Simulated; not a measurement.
# C: straining the crystal, a stretch of c alone

A series on C: a stretch of c alone, -4.5 to +4.5 %; the rest of the cell is held and the atoms relax. Wanted: energy, stress and any gap along the series.

Method: DFT PBE, scalar-relativistic, plane waves, PAW.

4 further runs of the same task are left out: 4 set aside as unsound or not needed.

### Step 1. The system as given

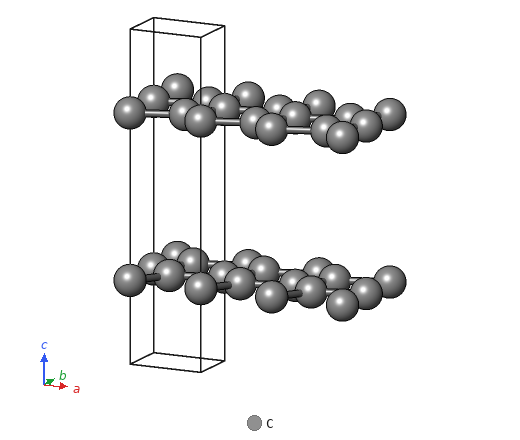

The starting structure, seen slightly off an axis (carbon grey). 3×2×1 cells are drawn. Atoms on the faces are drawn again on the opposite ones.

As a file:

```xyz
4
Lattice="2.4665 0.0000 0.0000 -1.2333 2.1361 0.0000 0.0000 0.0000 8.4654" Properties=species:S:1:pos:R:3 pbc="T T T"
C     0.0000    0.0000    2.1164
C     0.0000    0.0000    6.3491
C     0.0000    1.4241    2.1164
C     1.2333    0.7120    6.3491
```

It goes back to an entry of the Materials Project.

This cell was relaxed beforehand with the same method: volume 11.15 Å³/atom, gap on the mesh none (metal).

The unstrained cell was computed beforehand with the same settings: E(σ→0) = -1003.7750 eV for 4 atoms, gap none (metal).

### Step 2. At -1.5 %

input.yaml

```yaml
crystal:
  lattice:
    - [2.4665327817, 0.0, 0.0]
    - [-1.2332663908, 2.1360800482, 0.0]
    - [0.0, 0.0, 8.3384674279]
  atoms:
    - { symbol: C, position: [0.0, 0.0, 0.25] }
    - { symbol: C, position: [0.0, 0.0, 0.75] }
    - { symbol: C, position: [0.3333333333, 0.6666666667, 0.25] }
    - { symbol: C, position: [0.6666666667, 0.3333333333, 0.75] }
basis:
  ecutwfc: 420
kpoints:
  mp_grid: { grid: [24, 24, 6] }
hamiltonian:
  xc: pbe
scf:
  occupations: { method: gaussian, width: 0.1 }
output:
  forces: true
  stress: true
  eigenvalues: true
```

On the command line:

```sh
$ dft run input.yaml --threads 1 --pin off --max-ram 2560MiB --backend cpu --events-out ev --progress --plain --runs-dir out
```

Output (excerpt; [...] marks lines left out):

```text
Warning: RAYON_NUM_THREADS=1 ignored (pool sized by the plan → 1); use --threads N
[...]
Pseudopotentials: kind: paw
Pseudopotential: C, paw, valence charge 4, recommended cutoff 420 eV (normal), C.paw
Functional definition: PBE
[...]
Crystal: 4 atoms, lattice volume = 43.933 Å³
Basis set: ecut = 420 eV, 837 PW (Γ), exchange–correlation on 36×36×120 points (8 copies of the dense FFT grid, shifted against one another)
Bands: 12, of which v1, the nominal top of the filled ones, is band 8 counted from 1 (7 counted from 0)
Symmetry: 24 space group operations
Space group: P63/mmc (ITA 194), of the structure as read, at distance tolerance 3.5e-5 Å
k-points: 244 of 3456
[...]
SCF iter   1: F=—  HF=-1003.776726 eV  |F-HF|=—  |Δ(HF+E_count)|=         —  Δρ=4.06e-3  dr2=8.75e-3  ethr=1.77e-3  ⟨swp⟩=5.4  Hψ=16721  notcnv=0
[...]
SCF iter   6: F=-1003.774980 eV  HF=-1003.774980 eV  |F-HF|=4.34e-8  |Δ(HF+E_count)|=   6.58e-7  Δρ=1.15e-5  dr2=2.93e-8  ethr=6.25e-10  ⟨swp⟩=4.0  Hψ=14525  notcnv=0
[...]
SCF converged after 6 iterations
Free energy (F): -1003.774980 eV
[...]
E sigma→0 (E₀):  -1003.774703 eV
Entropy (-TS):   -0.000555 eV (-0.139 meV/atom)
Fermi energy:    4.801541 eV
[...]
--- Forces (eV/Å), atoms counted from 1 ---
  atom   1  C     -0.00000000     0.00000000     0.00000000
  atom   2  C      0.00000000    -0.00000000     0.00000000
  atom   3  C      0.00000000     0.00000000     0.00000000
  atom   4  C     -0.00000000     0.00000000     0.00000000
[...]
--- Stress (GPa, compression-positive) ---
       -0.025370      -0.000000       0.000000
       -0.000000      -0.025370       0.000000
        0.000000       0.000000       0.101842
  P = ⅓ Tr σ = 0.0170 GPa (0.170 kbar)
--- Band table (eV; the first three rows and the last of 244) ---
  k-point 0: bands = ["-14.7348", "-14.6901", "-3.0849", "-2.5257", "1.7561", "1.7561", "1.7573", "1.7573", "7.9508", "11.4620", "13.1216", "13.1216"]
[...]
```

It took 3.2 s on 1 thread of Intel Xeon 6975P-C (Granite Rapids), shared host; peak memory 0.44 GiB.

The cell is held at each strain. Atoms start from the nearest strain of the same sign that is done. Symmetry fixes all atoms here, so a single point is enough.

### Step 3. The cell strained by +1.5 %

input.yaml: that of step 2 with these lines changed.

```diff
@@ -4,3 +4,3 @@
     - [-1.2332663908, 2.1360800482, 0.0]
-    - [0.0, 0.0, 8.3384674279]
+    - [0.0, 0.0, 8.5924309029]
   atoms:
```

On the command line:

```sh
$ dft run input.yaml --threads 1 --pin off --max-ram 2560MiB --backend cpu --events-out ev --progress --plain --runs-dir out
```

Output (excerpt; [...] marks lines left out):

```text
Warning: RAYON_NUM_THREADS=1 ignored (pool sized by the plan → 1); use --threads N
[...]
Pseudopotentials: kind: paw
Pseudopotential: C, paw, valence charge 4, recommended cutoff 420 eV (normal), C.paw
Functional definition: PBE
[...]
Crystal: 4 atoms, lattice volume = 45.271 Å³
Basis set: ecut = 420 eV, 839 PW (Γ), exchange–correlation on 36×36×120 points (8 copies of the dense FFT grid, shifted against one another)
Bands: 12, of which v1, the nominal top of the filled ones, is band 8 counted from 1 (7 counted from 0)
Symmetry: 24 space group operations
Space group: P63/mmc (ITA 194), of the structure as read, at distance tolerance 3.6e-5 Å
k-points: 244 of 3456
[...]
SCF iter   1: F=—  HF=-1003.776406 eV  |F-HF|=—  |Δ(HF+E_count)|=         —  Δρ=4.01e-3  dr2=8.60e-3  ethr=1.77e-3  ⟨swp⟩=5.5  Hψ=16802  notcnv=0
[...]
SCF iter   6: F=-1003.775463 eV  HF=-1003.775463 eV  |F-HF|=3.67e-8  |Δ(HF+E_count)|=   5.40e-7  Δρ=1.02e-5  dr2=2.64e-8  ethr=6.25e-10  ⟨swp⟩=4.4  Hψ=15724  notcnv=0
[...]
SCF converged after 6 iterations
Free energy (F): -1003.775463 eV
[...]
E sigma→0 (E₀):  -1003.775163 eV
Entropy (-TS):   -0.000600 eV (-0.150 meV/atom)
Fermi energy:    4.535356 eV
[...]
--- Forces (eV/Å), atoms counted from 1 ---
  atom   1  C      0.00000000    -0.00000000     0.00000000
  atom   2  C     -0.00000000     0.00000000     0.00000000
  atom   3  C     -0.00000000     0.00000000     0.00000000
  atom   4  C      0.00000000    -0.00000000     0.00000000
[...]
--- Stress (GPa, compression-positive) ---
       -0.015453      -0.000000       0.000000
       -0.000000      -0.015453       0.000000
        0.000000       0.000000       0.026010
  P = ⅓ Tr σ = -0.0016 GPa (-0.016 kbar)
--- Band table (eV; the first three rows and the last of 244) ---
  k-point 0: bands = ["-14.9964", "-14.9633", "-3.3034", "-2.8458", "1.4892", "1.4892", "1.4897", "1.4897", "7.5979", "10.8311", "12.8555", "12.8555"]
[...]
```

Run time: 3.2 s. Hardware: 1 thread of Intel Xeon 6975P-C (Granite Rapids), shared host; peak memory 0.43 GiB.

### Step 4. At -3.0 %

input.yaml: that of step 3 with these lines changed.

```diff
@@ -4,3 +4,3 @@
     - [-1.2332663908, 2.1360800482, 0.0]
-    - [0.0, 0.0, 8.5924309029]
+    - [0.0, 0.0, 8.2114856904]
   atoms:
```

On the command line:

```sh
$ dft run input.yaml --threads 1 --pin off --max-ram 2560MiB --backend cpu --events-out ev --progress --plain --runs-dir out
```

Output (excerpt; [...] marks lines left out):

```text
Warning: RAYON_NUM_THREADS=1 ignored (pool sized by the plan → 1); use --threads N
[...]
Pseudopotentials: kind: paw
Pseudopotential: C, paw, valence charge 4, recommended cutoff 420 eV (normal), C.paw
Functional definition: PBE
[...]
Crystal: 4 atoms, lattice volume = 43.264 Å³
Basis set: ecut = 420 eV, 825 PW (Γ), exchange–correlation on 36×36×120 points (8 copies of the dense FFT grid, shifted against one another)
Bands: 12, of which v1, the nominal top of the filled ones, is band 8 counted from 1 (7 counted from 0)
Symmetry: 24 space group operations
Space group: P63/mmc (ITA 194), of the structure as read, at distance tolerance 3.5e-5 Å
k-points: 244 of 3456
[...]
SCF iter   1: F=—  HF=-1003.776477 eV  |F-HF|=—  |Δ(HF+E_count)|=         —  Δρ=4.12e-3  dr2=8.77e-3  ethr=1.77e-3  ⟨swp⟩=5.3  Hψ=16652  notcnv=0
[...]
SCF iter   6: F=-1003.774428 eV  HF=-1003.774428 eV  |F-HF|=3.30e-8  |Δ(HF+E_count)|=   7.12e-7  Δρ=1.17e-5  dr2=3.19e-8  ethr=6.25e-10  ⟨swp⟩=6.6  Hψ=15573  notcnv=0
[...]
SCF converged after 6 iterations
Free energy (F): -1003.774428 eV
[...]
E sigma→0 (E₀):  -1003.774161 eV
Entropy (-TS):   -0.000534 eV (-0.133 meV/atom)
Fermi energy:    4.940660 eV
[...]
--- Forces (eV/Å), atoms counted from 1 ---
  atom   1  C     -0.00000000     0.00000000     0.00000000
  atom   2  C      0.00000000    -0.00000000     0.00000000
  atom   3  C     -0.00000000    -0.00000000     0.00000000
  atom   4  C      0.00000000     0.00000000     0.00000000
[...]
--- Stress (GPa, compression-positive) ---
       -0.032419      -0.000000       0.000000
       -0.000000      -0.032419       0.000000
        0.000000       0.000000       0.155448
  P = ⅓ Tr σ = 0.0302 GPa (0.302 kbar)
--- Band table (eV; the first three rows and the last of 244) ---
  k-point 0: bands = ["-14.5985", "-14.5466", "-2.9731", "-2.3545", "1.8958", "1.8958", "1.8974", "1.8974", "8.1394", "11.8017", "13.2608", "13.2608"]
[...]
```

It took 3.2 s on 1 thread of Intel Xeon 6975P-C (Granite Rapids), shared host; peak memory 0.4 GiB.

### Step 5. The cell strained by +3.0 %

input.yaml: that of step 4 with these lines changed.

```diff
@@ -4,3 +4,3 @@
     - [-1.2332663908, 2.1360800482, 0.0]
-    - [0.0, 0.0, 8.2114856904]
+    - [0.0, 0.0, 8.7194126404]
   atoms:
```

On the command line:

```sh
$ dft run input.yaml --threads 1 --pin off --max-ram 2560MiB --backend cpu --events-out ev --progress --plain --runs-dir out
```

Output (excerpt; [...] marks lines left out):

```text
Warning: RAYON_NUM_THREADS=1 ignored (pool sized by the plan → 1); use --threads N
[...]
Pseudopotentials: kind: paw
Pseudopotential: C, paw, valence charge 4, recommended cutoff 420 eV (normal), C.paw
Functional definition: PBE
[...]
Crystal: 4 atoms, lattice volume = 45.940 Å³
Basis set: ecut = 420 eV, 851 PW (Γ), exchange–correlation on 36×36×120 points (8 copies of the dense FFT grid, shifted against one another)
Bands: 12, of which v1, the nominal top of the filled ones, is band 8 counted from 1 (7 counted from 0)
Symmetry: 24 space group operations
Space group: P63/mmc (ITA 194), of the structure as read, at distance tolerance 3.6e-5 Å
k-points: 244 of 3456
[...]
SCF iter   1: F=—  HF=-1003.776153 eV  |F-HF|=—  |Δ(HF+E_count)|=         —  Δρ=3.99e-3  dr2=8.50e-3  ethr=1.77e-3  ⟨swp⟩=5.6  Hψ=16981  notcnv=0
[...]
SCF iter   6: F=-1003.775500 eV  HF=-1003.775500 eV  |F-HF|=2.62e-8  |Δ(HF+E_count)|=   2.45e-7  Δρ=9.79e-6  dr2=2.39e-8  ethr=6.25e-10  ⟨swp⟩=4.6  Hψ=16242  notcnv=0
[...]
SCF converged after 6 iterations
Free energy (F): -1003.775500 eV
[...]
E sigma→0 (E₀):  -1003.775187 eV
Entropy (-TS):   -0.000625 eV (-0.156 meV/atom)
Fermi energy:    4.407819 eV
[...]
--- Forces (eV/Å), atoms counted from 1 ---
  atom   1  C     -0.00000000    -0.00000000     0.00000000
  atom   2  C      0.00000000    -0.00000000     0.00000000
  atom   3  C      0.00000000     0.00000000     0.00000000
  atom   4  C     -0.00000000    -0.00000000     0.00000000
[...]
--- Stress (GPa, compression-positive) ---
       -0.012890       0.000000       0.000000
        0.000000      -0.012890       0.000000
        0.000000       0.000000       0.000424
  P = ⅓ Tr σ = -0.0085 GPa (-0.085 kbar)
--- Band table (eV; the first three rows and the last of 244) ---
  k-point 0: bands = ["-15.1220", "-15.0935", "-3.4100", "-2.9961", "1.3614", "1.3614", "1.3617", "1.3617", "7.4325", "10.5380", "12.7282", "12.7282"]
[...]
```

Run time: 3.4 s. Hardware: 1 thread of Intel Xeon 6975P-C (Granite Rapids), shared host; peak memory 0.43 GiB.

### Step 6. At -4.5 %

input.yaml: that of step 5 with these lines changed.

```diff
@@ -4,3 +4,3 @@
     - [-1.2332663908, 2.1360800482, 0.0]
-    - [0.0, 0.0, 8.7194126404]
+    - [0.0, 0.0, 8.084503953]
   atoms:
```

On the command line:

```sh
$ dft run input.yaml --threads 1 --pin off --max-ram 2560MiB --backend cpu --events-out ev --progress --plain --runs-dir out
```

Output (excerpt; [...] marks lines left out):

```text
Warning: RAYON_NUM_THREADS=1 ignored (pool sized by the plan → 1); use --threads N
[...]
Pseudopotentials: kind: paw
Pseudopotential: C, paw, valence charge 4, recommended cutoff 420 eV (normal), C.paw
Functional definition: PBE
[...]
Crystal: 4 atoms, lattice volume = 42.595 Å³
Basis set: ecut = 420 eV, 813 PW (Γ), exchange–correlation on 36×36×120 points (8 copies of the dense FFT grid, shifted against one another)
Bands: 12, of which v1, the nominal top of the filled ones, is band 8 counted from 1 (7 counted from 0)
Symmetry: 24 space group operations
Space group: P63/mmc (ITA 194), of the structure as read, at distance tolerance 3.5e-5 Å
k-points: 244 of 3456
[...]
SCF iter   1: F=—  HF=-1003.775931 eV  |F-HF|=—  |Δ(HF+E_count)|=         —  Δρ=4.14e-3  dr2=8.65e-3  ethr=1.77e-3  ⟨swp⟩=5.3  Hψ=16588  notcnv=0
[...]
SCF iter   6: F=-1003.773623 eV  HF=-1003.773623 eV  |F-HF|=3.00e-8  |Δ(HF+E_count)|=   5.52e-7  Δρ=1.11e-5  dr2=2.68e-8  ethr=6.25e-10  ⟨swp⟩=6.4  Hψ=15441  notcnv=0
[...]
SCF converged after 6 iterations
Free energy (F): -1003.773623 eV
[...]
E sigma→0 (E₀):  -1003.773365 eV
Entropy (-TS):   -0.000515 eV (-0.129 meV/atom)
Fermi energy:    5.083991 eV
[...]
--- Forces (eV/Å), atoms counted from 1 ---
  atom   1  C     -0.00000000    -0.00000000    -0.00000000
  atom   2  C      0.00000000     0.00000000     0.00000000
  atom   3  C      0.00000000     0.00000000     0.00000000
  atom   4  C     -0.00000000    -0.00000000    -0.00000000
[...]
--- Stress (GPa, compression-positive) ---
       -0.041727      -0.000000       0.000000
       -0.000000      -0.041727       0.000000
        0.000000       0.000000       0.222571
  P = ⅓ Tr σ = 0.0464 GPa (0.464 kbar)
--- Band table (eV; the first three rows and the last of 244) ---
  k-point 0: bands = ["-14.4585", "-14.3982", "-2.8594", "-2.1767", "2.0399", "2.0399", "2.0420", "2.0420", "8.3366", "12.1590", "13.4044", "13.4044"]
[...]
```

It took 2.9 s on 1 thread of Intel Xeon 6975P-C (Granite Rapids), shared host; peak memory 0.44 GiB.

### Step 7. Strain +4.5 %

input.yaml: that of step 6 with these lines changed.

```diff
@@ -4,3 +4,3 @@
     - [-1.2332663908, 2.1360800482, 0.0]
-    - [0.0, 0.0, 8.084503953]
+    - [0.0, 0.0, 8.8463943778]
   atoms:
```

On the command line:

```sh
$ dft run input.yaml --threads 1 --pin off --max-ram 2560MiB --backend cpu --events-out ev --progress --plain --runs-dir out
```

Output (excerpt; [...] marks lines left out):

```text
Warning: RAYON_NUM_THREADS=1 ignored (pool sized by the plan → 1); use --threads N
[...]
Pseudopotentials: kind: paw
Pseudopotential: C, paw, valence charge 4, recommended cutoff 420 eV (normal), C.paw
Functional definition: PBE
[...]
Crystal: 4 atoms, lattice volume = 46.609 Å³
Basis set: ecut = 420 eV, 875 PW (Γ), exchange–correlation on 36×36×120 points (8 copies of the dense FFT grid, shifted against one another)
Bands: 12, of which v1, the nominal top of the filled ones, is band 8 counted from 1 (7 counted from 0)
Symmetry: 24 space group operations
Space group: P63/mmc (ITA 194), of the structure as read, at distance tolerance 3.6e-5 Å
k-points: 244 of 3456
[...]
SCF iter   1: F=—  HF=-1003.775704 eV  |F-HF|=—  |Δ(HF+E_count)|=         —  Δρ=3.95e-3  dr2=8.32e-3  ethr=1.77e-3  ⟨swp⟩=5.6  Hψ=17019  notcnv=0
[...]
SCF iter   6: F=-1003.775466 eV  HF=-1003.775466 eV  |F-HF|=3.58e-9  |Δ(HF+E_count)|=   5.27e-9  Δρ=3.52e-6  dr2=3.47e-9  ethr=6.25e-10  ⟨swp⟩=6.1  Hψ=14564  notcnv=0
[...]
SCF converged after 6 iterations
Free energy (F): -1003.775466 eV
[...]
E sigma→0 (E₀):  -1003.775142 eV
Entropy (-TS):   -0.000647 eV (-0.162 meV/atom)
Fermi energy:    4.283971 eV
[...]
--- Forces (eV/Å), atoms counted from 1 ---
  atom   1  C     -0.00000000    -0.00000000     0.00000000
  atom   2  C      0.00000000     0.00000000    -0.00000000
  atom   3  C      0.00000000     0.00000000    -0.00000000
  atom   4  C     -0.00000000    -0.00000000     0.00000000
[...]
--- Stress (GPa, compression-positive) ---
       -0.011170      -0.000000      -0.000000
       -0.000000      -0.011170       0.000000
       -0.000000       0.000000      -0.018555
  P = ⅓ Tr σ = -0.0136 GPa (-0.136 kbar)
--- Band table (eV; the first three rows and the last of 244) ---
  k-point 0: bands = ["-15.2443", "-15.2198", "-3.5150", "-3.1410", "1.2372", "1.2372", "1.2373", "1.2373", "7.2741", "10.2585", "12.6045", "12.6045"]
[...]
```

Run time: 3.3 s. Hardware: 1 thread of Intel Xeon 6975P-C (Granite Rapids), shared host; peak memory 0.45 GiB.

### Step 8. All strains together

Lengths are those of the vectors of the cell that was run; stresses in GPa:

```tsv
strain (%)	ΔE (meV/atom)	a (Å)	b (Å)	c (Å)	σxx	σyy	σzz
-4.5	0.4	2.467	2.467	8.085	-0.04	-0.04	0.22
-3.0	0.2	2.467	2.467	8.211	-0.03	-0.03	0.16
-1.5	0.1	2.467	2.467	8.338	-0.03	-0.03	0.10
+0.0	0.0	2.467	2.467	8.465	-0.02	-0.02	0.06
+1.5	0.0	2.467	2.467	8.592	-0.02	-0.02	0.03
+3.0	0.0	2.467	2.467	8.719	-0.01	-0.01	0.00
+4.5	0.0	2.467	2.467	8.846	-0.01	-0.01	-0.02
```

ΔE is over the unstrained cell. Stress in GPa, positive in compression, on the Cartesian axes of the input. 

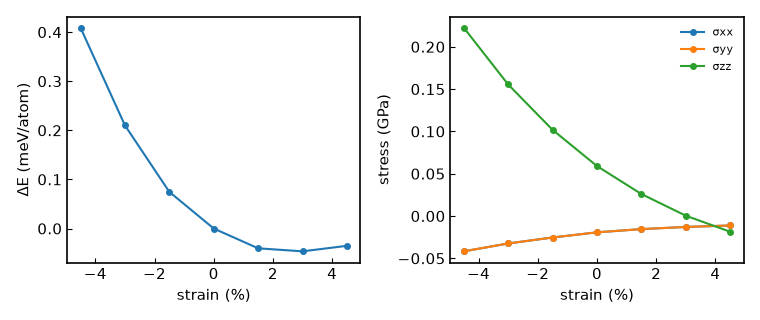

Energy, stress against strain; the lines only join the points.

### Step 9. Results

| quantity | value |
| --- | --- |
| largest energy cost | 0.4 meV/atom at -4.5 % |

**Reading.** One stiffness does not describe the range: the innermost pair gives (1/V) d²E/dε² = 2 GPa and a cubic fit over all points 3 GPa. Layers here are held mostly by dispersion, which this level lacks, so their spacing and the stiffness across them are unreliable there.
